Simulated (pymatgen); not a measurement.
# BaRh₂P₂: X-ray powder diffraction

BaRh₂P₂ is tetragonal, space group I4/mmm (No. 139). This is a computed pattern, not a measured one: kinematic X-ray intensities for Cu Kα radiation (1.5418 Å) from 5° to 75°, with the atoms at rest and neutral spherical atoms. Lines under 0.5 % of the strongest are left out. Each line is drawn as a peak 0.28° wide.

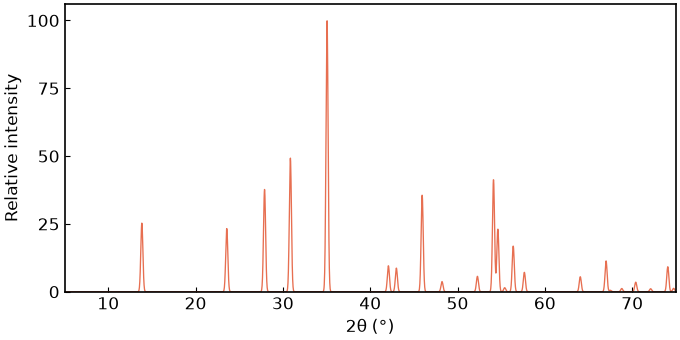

**What d belongs to the highest line, at 2θ = 35.06°?** d = λ / (2 sin θ) = 1.5418 / (2 × sin 17.530°) = 2.559 Å; the planes are (112).

**Where would the line at 27.90° stand with Mo Kα radiation (0.71073 Å)?** The spacing stays at 3.198 Å, so sin θ = 0.71073 / (2 × 3.198) = 0.1111 and 2θ = 12.8°.

**(200) stands at 45.95° and (004) at 27.90°. What are a and c of this tetragonal cell?** (200) gives a = d√(h² + k²) = 1.975 × 2.000 = 3.95 Å; (004) gives c = 4d = 4 × 3.198 = 12.79 Å.

Run time: 1.2 s on 1 thread of Arm Neoverse V2, shared host (pymatgen, X-ray powder pattern, BaP2Rh2).
